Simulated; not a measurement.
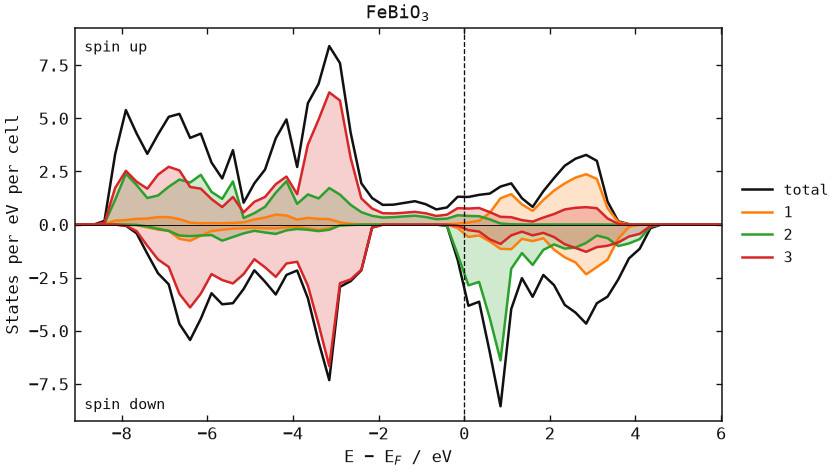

Density of states. Energies are counted from the Fermi level. The partial curves are projected on Löwdin-orthogonalised atomic shells. Spin-down states are drawn negative.

Calculation on FeBiO3, space group R-3m (No. 166), 10 atoms in the cell, a database entry, rescaled; a = 5.54 Å, b = 5.50 Å, c = 3.90 Å, α = 90.00°, β = 89.44°, γ = 90.00°.

Method: DFT with r2SCAN, PAW plane waves, spin-polarised, 3×4×5 k mesh, 500 eV cutoff.

> Assign each number in the legend. The candidates: Bi 6p, Fe 3d, O 2p.

1 is Bi 6p; 2 is Fe 3d; 3 is O 2p.

> What is the density of states at the Fermi level?

It is a metal. The density of states at the Fermi level isn't well fixed here: it changes fast, and within 0.3 eV it runs from 1.7 to 5.1 per eV and cell.

This magnetic state lies 33 meV an atom above the lowest one found. Spin-orbit coupling is left out, which matters for Bi.

Cost: the run behind this (10 atoms in its input) took 95 s of wall time on 2 threads (processor not recorded). The program was a development build.
